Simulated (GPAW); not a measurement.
# The K absorption edge of Ga beside the emission into the same level

Ga, tetragonal, space group I4/mmm (No. 139); a = 2.808 Å and c = 4.458 Å. Nearest to the absorbing atom are 12 Ga at 2.81 to 2.99 Å. The Ga K edge was computed with LDA in GPAW, from dipole transitions into the empty bands. The core level stays filled, so the final states are those of the ground state. Each line is drawn as a Gaussian of 1.82 eV full width that widens to 3.5 eV at 25 eV.

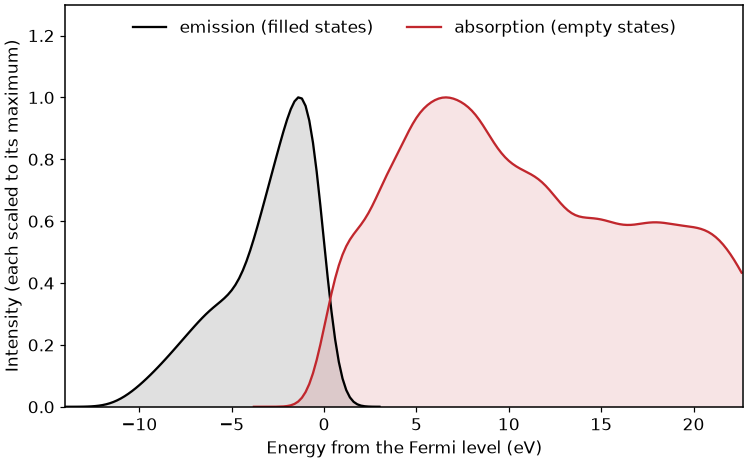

The emission is strongest 1.3 eV below the Fermi level, the absorption 6.6 eV above it. There is no gap on the mesh used, so the filled and empty parts meet. Both parts show p states of the Ga atom: emission the filled ones, absorption the empty ones. Small even ripples can come from the mesh. The missing core hole would change the absorption, in the first few eV most of all. Ga normally takes another structure (Cmce).

The underlying crystal structure is not the ambient form of Ga, or its cell was measured under non-ambient conditions.

Run times and hardware (GPAW, LDA, Ga, 1 atom, cutoff 430 eV), all on 4 MPI ranks of Arm Neoverse V2, shared host:

| run | k-mesh | spectrum's k-mesh | empty bands | wall time |
| --- | --- | --- | --- | --- |
| SCF | 12×12×12 | – | – | 3.3 s |
| core-level spectrum | 17×17×17 | 13×13×13 | 14 | 9.8 s |
